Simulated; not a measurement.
# Lattice thermal conductivity of CsBr from first principles

CsBr, cubic, space group Pm3̄m (No. 221), with a = 4.139 Å. LDA force constants from the program, at the computed lattice constants; third-order terms from a 3 × 3 × 3 supercell, between atoms up to 4.3 Å apart, 15 × 15 × 15 phonon wavevectors.

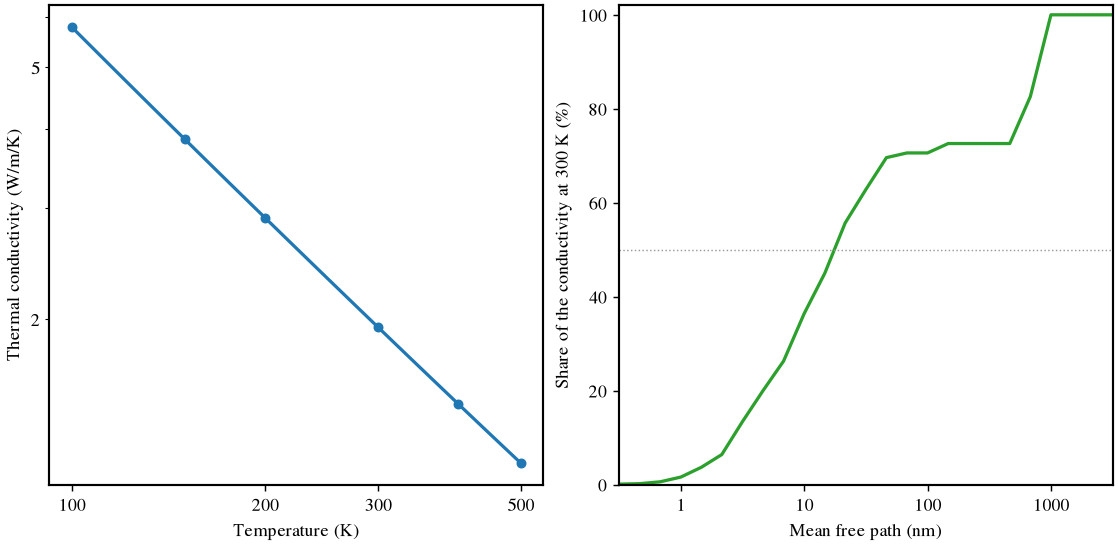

At 300 K the lattice conducts 1.9 W/m/K. From 300 K up the conductivity falls as T to the power −0.97, close to the 1/T that scattering between three phonons gives. In the relaxation-time approximation half of the heat at 300 K is carried by phonons with mean free paths under 18 nm. A film or grain of 20 nm would therefore conduct clearly worse than the bulk. Steps at the longest paths come from the finite mesh of wavevectors. Three-phonon scattering and scattering by natural isotopes are included, solved beyond the relaxation-time approximation. Four-phonon processes, which would lower the values, aren't included, nor are surfaces and defects, which limit real samples at low temperature.

Run time: 35 min on 8 threads of Intel Xeon at 2.70GHz, shared host (finite-displacement phonons and thermal conductivity, LDA, CsBr, 2 atoms in the unit cell, k-mesh 6×6×6, cutoff 420 eV, q-mesh 6×6×6, third-order supercell 3×3×3, dense mesh 15×15×15).
